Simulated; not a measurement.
**Geometry relaxation of CuHg$_{3}$ (part 1 of 2)**

- system: CuHg$_{3}$ (4 atoms in the cell)
- method: DFT PBEsol, scalar-relativistic, plane waves, PAW, no spin polarisation

The structure was made by swapping elements on the sites of another compound; it need not be a known phase. It belongs to a series of runs on one base structure; here: Au -> Hg on all its sites, cell and atoms relaxed.

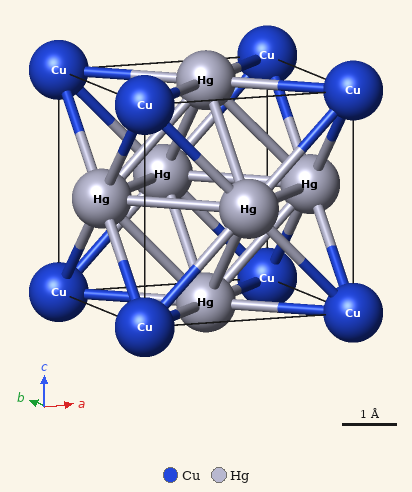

Figure 1. The input geometry (ball-and-stick view of the cell of the calculation, seen slightly off an axis). An atom can appear more than once, as a periodic image. Near neighbours in the periodic cell (some may lie outside the picture): Cu has 12 Hg at 3.00 Å; Hg has 4 Cu at 3.00 Å and 8 Hg at 3.00 Å.

**Input file**
```yaml
crystal:
  lattice:
    - [4.2416317441, 0.0, 0.0]
    - [0.0, 4.2416317441, 0.0]
    - [0.0, 0.0, 4.2416317441]
  atoms:
    - { symbol: Cu, position: [0.0, 0.0, 0.0] }
    - { symbol: Hg, position: [0.0, 0.5, 0.5] }
    - { symbol: Hg, position: [0.5, 0.0, 0.5] }
    - { symbol: Hg, position: [0.5, 0.5, 0.0] }
basis:
  ecutwfc: 420
kpoints:
  mp_grid: { grid: [10, 10, 10] }
hamiltonian:
  xc: pbesol
scf:
  occupations: { method: gaussian, width: 0.1 }
output:
  forces: true
  stress: true
  eigenvalues: true
relax:
  adjacent_minimum: "off"
  f_tol: 0.01
  max_steps: 60
  cell: { stress_tol: 0.1 }
```

Hardware: 1 thread of Arm Neoverse V1, 24 GiB of memory available, shared host.

Command:
```bash
dft run input.yaml --threads 1 --pin off --max-ram 2560MiB --backend cpu --events-out ev --progress --plain --runs-dir out
```

**What the program printed**
```
Engine: dft, aarch64-unknown-linux-gnu
Pseudopotentials: kind: paw
Pseudopotential: Cu, paw, valence charge 19, recommended cutoff 420 eV (normal), Cu.paw
Pseudopotential: Hg, paw, valence charge 20, recommended cutoff 420 eV (normal), Hg.paw
Functional definition: PBEsol
  exchange = pbesol_x
  correlation = pbesol_c
Crystal: 4 atoms, lattice volume = 76.313 Å³
Basis set: ecut = 420 eV, 1503 PW (Γ), exchange–correlation on 60×60×60 points (8 copies of the dense FFT grid, shifted against one another)
Bands: 48, of which v1, the nominal top of the filled ones, is band 40 counted from 1 (39 counted from 0)
Symmetry: 48 space group operations
Space group: Pm-3m (ITA 221), of the structure as read, at distance tolerance 4.2e-5 Å
k-points: 56 of 1000
Non-local potential: Cu, projectors of the file, l = 0: 3, l = 1: 2, l = 2: 3, l = 3: 1
Non-local potential: Hg, projectors of the file, l = 0: 3, l = 1: 2, l = 2: 2, l = 3: 1
PAW form: soft (Blöchl's): semilocal exchange-correlation on the pseudo side does not see the compensation charge
PAW frozen core: Cu, regenerated for the run's functional, and the local potential with it (the file was generated under x = pbe(κ = 0.804, μ = 0.2195149727645171), c = pbe(β = 0.06672455060314922))
PAW frozen core: Hg, regenerated for the run's functional, and the local potential with it (the file was generated under x = pbe(κ = 0.804, μ = 0.2195149727645171), c = pbe(β = 0.06672455060314922))
PAW one-centre angular grid: Cu, 590 points (default); XC on 64 Gauss nodes
PAW one-centre angular grid: Hg, 590 points (default); XC on 64 Gauss nodes
Initial density: superposition of atomic densities (neutral atoms: chi_scale 0, normalization atom), corrected by the library's trained network
Initial wavefunctions: pseudopotential atomic-orbital guess
Functional: x = pbesol(κ = 0.804, μ = 0.12345679012345678), c = pbesol(β = 0.046)
SCF iter   1: F=—  HF=-47592.039856 eV  |F-HF|=—  |Δ(HF+E_count)|=         —  Δρ=1.00e-2  dr2=5.16e-2  ethr=1.77e-3  ⟨swp⟩=6.5  Hψ=9229  notcnv=0  defer=18
preconditioner: auto → Kerker (q_TF=auto, 2.744 Å⁻¹)  [metal: Δε(μ)=0.019 eV  Ē_g=11.571 eV  σ=0.100 eV  W_gap=0.10  n_scr=26 (ndim 8)  ℏωp=29.1 eV  f_vac=0.000  D(μ)=1.64/eV (n_scr^D=6)]
SCF iter   2: F=—  HF=-47592.033323 eV  |F-HF|=—  |Δ(HF+E_count)|=   6.53e-3  Δρ=2.21e-3  dr2=4.36e-3  ethr=6.53e-5  ⟨swp⟩=2.0  Hψ=3603  notcnv=0  defer=27
SCF iter   3: F=—  HF=-47592.032263 eV  |F-HF|=—  |Δ(HF+E_count)|=   1.06e-3  Δρ=1.52e-3  dr2=2.41e-3  ethr=5.52e-6  ⟨swp⟩=2.0  Hψ=3848  notcnv=0  defer=29
SCF iter   4: F=—  HF=-47592.031716 eV  |F-HF|=—  |Δ(HF+E_count)|=   5.47e-4  Δρ=3.32e-4  dr2=2.95e-4  ethr=3.05e-6  ⟨swp⟩=2.0  Hψ=2815  notcnv=0  defer=29
SCF iter   5: F=—  HF=-47592.031661 eV  |F-HF|=—  |Δ(HF+E_count)|=   5.51e-5  Δρ=1.31e-4  dr2=3.99e-5  ethr=3.73e-7  ⟨swp⟩=2.0  Hψ=3110  notcnv=0  defer=29
SCF iter   6: F=—  HF=-47592.031668 eV  |F-HF|=—  |Δ(HF+E_count)|=   6.93e-6  Δρ=3.61e-5  dr2=1.87e-6  ethr=5.05e-8  ⟨swp⟩=2.0  Hψ=3797  notcnv=0  defer=29
SCF iter   7: F=—  HF=-47592.031667 eV  |F-HF|=—  |Δ(HF+E_count)|=   3.05e-7  Δρ=1.35e-5  dr2=1.06e-7  ethr=2.37e-9  ⟨swp⟩=2.0  Hψ=4587  notcnv=0  defer=29
SCF iter   8: F=-47592.031667 eV  HF=-47592.031667 eV  |F-HF|=2.90e-9  |Δ(HF+E_count)|=   3.20e-9  Δρ=2.94e-6  dr2=7.54e-9  ethr=1.27e-10  ⟨swp⟩=8.4  Hψ=9837  notcnv=0
SCF 1 converged in 8 iterations: F = -47592.031667 eV  dr2 = 7.54e-9
  greatest PAW one-centre occupation: 1.000 electrons in one spin orbital (limit 2), on the Hg atom at site 1 (counted from 0), in its partial waves of l = 0
relax step   1: F+E_penalty+E_count = -47592.03166750 eV  Δ(F+E_penalty+E_count) = +0.000e0 eV  max|allowed force component| = 6.594e-29 eV/Å  Δτ_max = 0.0000 Å  P = -0.199 GPa  Ω = 76.313 Å³  (8 SCF iters, dr2 threshold 1.00e-7 eV, accepted)
Crystal: 4 atoms, lattice volume = 75.967 Å³
Initial density: handed on by an earlier stage of this run
Initial wavefunctions: those handed on with the density
iter 1 solved again at ethr=1.54e-7 eV; its pass at ethr=3.10e-3 eV (dr2=1.21e-4 eV) is discarded
SCF iter   1: F=—  HF=-47592.031883 eV  |F-HF|=—  |Δ(HF+E_count)|=         —  Δρ=5.07e-4  dr2=1.60e-4  ethr=1.54e-7  ⟨swp⟩=2.0  Hψ=10943  notcnv=0
preconditioner: auto → Kerker (q_TF=auto, 2.746 Å⁻¹)  [metal: Δε(μ)=0.021 eV  Ē_g=11.641 eV  σ=0.100 eV  W_gap=0.12  n_scr=26 (ndim 8)  ℏωp=29.2 eV  f_vac=0.000  D(μ)=1.60/eV (n_scr^D=6)]
SCF iter   2: F=—  HF=-47592.031857 eV  |F-HF|=—  |Δ(HF+E_count)|=   2.53e-5  Δρ=1.71e-4  dr2=3.18e-5  ethr=1.54e-7  ⟨swp⟩=2.0  Hψ=3027  notcnv=0
SCF iter   3: F=—  HF=-47592.031845 eV  |F-HF|=—  |Δ(HF+E_count)|=   1.20e-5  Δρ=1.07e-4  dr2=8.96e-6  ethr=4.03e-8  ⟨swp⟩=2.7  Hψ=4562  notcnv=0
SCF iter   4: F=—  HF=-47592.031843 eV  |F-HF|=—  |Δ(HF+E_count)|=   2.01e-6  Δρ=3.63e-5  dr2=1.30e-6  ethr=1.13e-8  ⟨swp⟩=2.4  Hψ=4093  notcnv=0
SCF iter   5: F=—  HF=-47592.031843 eV  |F-HF|=—  |Δ(HF+E_count)|=   1.67e-7  Δρ=1.07e-5  dr2=1.82e-7  ethr=1.65e-9  ⟨swp⟩=1.5  Hψ=2740  notcnv=0
SCF iter   6: F=-47592.031843 eV  HF=-47592.031843 eV  |F-HF|=1.45e-8  |Δ(HF+E_count)|=   2.56e-8  Δρ=2.68e-6  dr2=1.51e-8  ethr=1.25e-10  ⟨swp⟩=4.1  Hψ=7824  notcnv=0
SCF 2 converged in 6 iterations: F = -47592.031843 eV  dr2 = 1.51e-8
  greatest PAW one-centre occupation: 1.000 electrons in one spin orbital (limit 2), on the Hg atom at site 3 (counted from 0), in its partial waves of l = 0
relax step   2: F+E_penalty+E_count = -47592.03184303 eV  Δ(F+E_penalty+E_count) = -1.755e-4 eV  max|allowed force component| = 5.009e-29 eV/Å  Δτ_max = 0.0000 Å  P = +0.151 GPa  Ω = 75.967 Å³  energy of the carried Pulay correction = +1.221e-4 eV  (6 SCF iters, dr2 threshold 9.91e-8 eV, accepted)
Crystal: 4 atoms, lattice volume = 76.116 Å³
iter 1 solved again at ethr=2.93e-8 eV; its pass at ethr=3.10e-3 eV (dr2=2.32e-5 eV) is discarded
SCF iter   1: F=—  HF=-47592.031855 eV  |F-HF|=—  |Δ(HF+E_count)|=         —  Δρ=2.19e-4  dr2=3.00e-5  ethr=2.93e-8  ⟨swp⟩=2.0  Hψ=10912  notcnv=0
preconditioner: auto → Kerker (q_TF=auto, 2.745 Å⁻¹)  [metal: Δε(μ)=0.018 eV  Ē_g=11.632 eV  σ=0.100 eV  W_gap=0.10  n_scr=26 (ndim 8)  ℏωp=29.2 eV  f_vac=0.000  D(μ)=1.60/eV (n_scr^D=6)]
SCF iter   2: F=—  HF=-47592.031862 eV  |F-HF|=—  |Δ(HF+E_count)|=   7.07e-6  Δρ=7.34e-5  dr2=5.78e-6  ethr=2.93e-8  ⟨swp⟩=2.0  Hψ=3027  notcnv=0
SCF iter   3: F=—  HF=-47592.031861 eV  |F-HF|=—  |Δ(HF+E_count)|=   1.68e-6  Δρ=4.61e-5  dr2=1.65e-6  ethr=7.31e-9  ⟨swp⟩=2.6  Hψ=4516  notcnv=0
SCF iter   4: F=—  HF=-47592.031860 eV  |F-HF|=—  |Δ(HF+E_count)|=   3.62e-7  Δρ=1.55e-5  dr2=2.22e-7  ethr=2.08e-9  ⟨swp⟩=2.3  Hψ=3925  notcnv=0
iter 5 did not close the SCF: its close was put off for the readings that it lacked (scf_convergence_deferred on its scf_iter line)
SCF iter   5: F=-47592.031860 eV  HF=-47592.031860 eV  |F-HF|=2.85e-8  |Δ(HF+E_count)|=   2.48e-8  Δρ=4.38e-6  dr2=3.03e-8  ethr=2.81e-10  ⟨swp⟩=1.5  Hψ=2721  notcnv=0
SCF iter   6: F=-47592.031860 eV  HF=-47592.031860 eV  |F-HF|=2.63e-9  |Δ(HF+E_count)|=   4.14e-9  Δρ=1.12e-6  dr2=2.77e-9  ethr=3.84e-11  ⟨swp⟩=2.1  Hψ=8026  notcnv=0
SCF 3 converged in 6 iterations: F = -47592.031860 eV  dr2 = 2.77e-9
relax step   3: F+E_penalty+E_count = -47592.03186024 eV  Δ(F+E_penalty+E_count) = -1.721e-5 eV  max|allowed force component| = 2.419e-29 eV/Å  Δτ_max = 0.0000 Å  P = -0.001 GPa  Ω = 76.116 Å³  energy of the carried Pulay correction = +6.942e-5 eV  (6 SCF iters, dr2 threshold 5.74e-8 eV, accepted)
Initial wavefunctions: pseudopotential atomic-orbital guess (no wavefunctions were taken with the density)
iter 1 solved again at ethr=1.50e-8 eV; its pass at ethr=3.10e-3 eV (dr2=1.19e-5 eV) is discarded
SCF iter   1: F=—  HF=-47592.031771 eV  |F-HF|=—  |Δ(HF+E_count)|=         —  Δρ=6.63e-6  dr2=8.28e-9  ethr=1.50e-8  ⟨swp⟩=3.4  Hψ=16622  notcnv=0
preconditioner: auto → Kerker (q_TF=auto, 2.745 Å⁻¹)  [metal: Δε(μ)=0.018 eV  Ē_g=11.631 eV  σ=0.100 eV  W_gap=0.10  n_scr=26 (ndim 8)  ℏωp=29.2 eV  f_vac=0.000  D(μ)=1.60/eV (n_scr^D=6)]
SCF iter   2: F=—  HF=-47592.031790 eV  |F-HF|=—  |Δ(HF+E_count)|=   1.95e-5  Δρ=3.59e-6  dr2=4.03e-9  ethr=1.05e-11  ⟨swp⟩=2.1  Hψ=4913  notcnv=0
SCF iter   3: F=—  HF=-47592.031790 eV  |F-HF|=—  |Δ(HF+E_count)|=  2.91e-10  Δρ=1.15e-6  dr2=6.33e-10  ethr=5.11e-12  ⟨swp⟩=2.0  Hψ=2965  notcnv=0
SCF iter   4: F=—  HF=-47592.031790 eV  |F-HF|=—  |Δ(HF+E_count)|=  1.75e-10  Δρ=3.23e-7  dr2=2.24e-10  ethr=1.00e-12  ⟨swp⟩=2.0  Hψ=4722  notcnv=0
iter 5 did not close the SCF: its close was put off for the readings that it lacked (scf_convergence_deferred on its scf_iter line)
SCF iter   5: F=-47592.031790 eV  HF=-47592.031790 eV  |F-HF|=1.46e-11  |Δ(HF+E_count)|=  5.82e-11  Δρ=1.54e-7  dr2=4.31e-11  ethr=1.00e-12  ⟨swp⟩=1.0  Hψ=2688  notcnv=0
iter 6 did not close the SCF: its close was put off for the readings that it lacked (scf_convergence_deferred on its scf_iter line)
SCF iter   6: F=-47592.031790 eV  HF=-47592.031790 eV  |F-HF|=7.28e-12  |Δ(HF+E_count)|=  7.28e-12  Δρ=2.69e-8  dr2=7.99e-13  ethr=1.00e-12  ⟨swp⟩=1.0  Hψ=2688  notcnv=0
iter 7 did not close the SCF: its close was put off for the readings that it lacked (scf_convergence_deferred on its scf_iter line)
SCF iter   7: F=-47592.031790 eV  HF=-47592.031790 eV  |F-HF|=7.28e-12  |Δ(HF+E_count)|=    0.00e0  Δρ=2.07e-8  dr2=3.22e-13  ethr=1.00e-12  ⟨swp⟩=1.0  Hψ=2688  notcnv=0
iter 8 did not close the SCF: its close was put off for the readings that it lacked (scf_convergence_deferred on its scf_iter line)
SCF iter   8: F=-47592.031790 eV  HF=-47592.031790 eV  |F-HF|=7.28e-12  |Δ(HF+E_count)|=    0.00e0  Δρ=2.21e-9  dr2=2.78e-15  ethr=1.00e-12  ⟨swp⟩=1.0  Hψ=2688  notcnv=0
SCF iter   9: F=-47592.031790 eV  HF=-47592.031790 eV  |F-HF|=1.46e-11  |Δ(HF+E_count)|=  7.28e-12  Δρ=5.46e-10  dr2=1.95e-16  ethr=1.00e-12  ⟨swp⟩=1.0  Hψ=5600  notcnv=0
SCF 4 converged in 9 iterations: F = -47592.031790 eV  dr2 = 1.95e-16
relax step   4: F+E_penalty+E_count = -47592.03179025 eV  Δ(F+E_penalty+E_count) = +6.998e-5 eV  max|allowed force component| = 1.049e-29 eV/Å  Δτ_max = 0.0000 Å  P = -0.000 GPa  Ω = 76.116 Å³  stress off target by 3.26e-4 GPa  SCF on the basis re-selected at this cell (its energy is not comparable with the rows above)  (9 SCF iters)
```

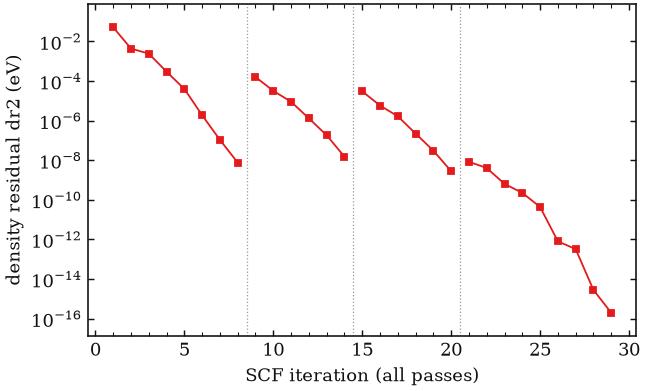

Figure 2. Convergence of the self-consistent field: density residual dr2 against the SCF iteration. The dotted lines part the SCF passes of the relaxation: geometry steps, rejected trials and re-solves on a re-selected basis. The passes take 8, 6, 6 and 9 iterations.

Time and hardware: the PBEsol cell relaxation behind this (4 atoms in its input) took 42 s of wall time on one thread of Arm Neoverse V1. The machine was shared with other jobs. The program was a development build.
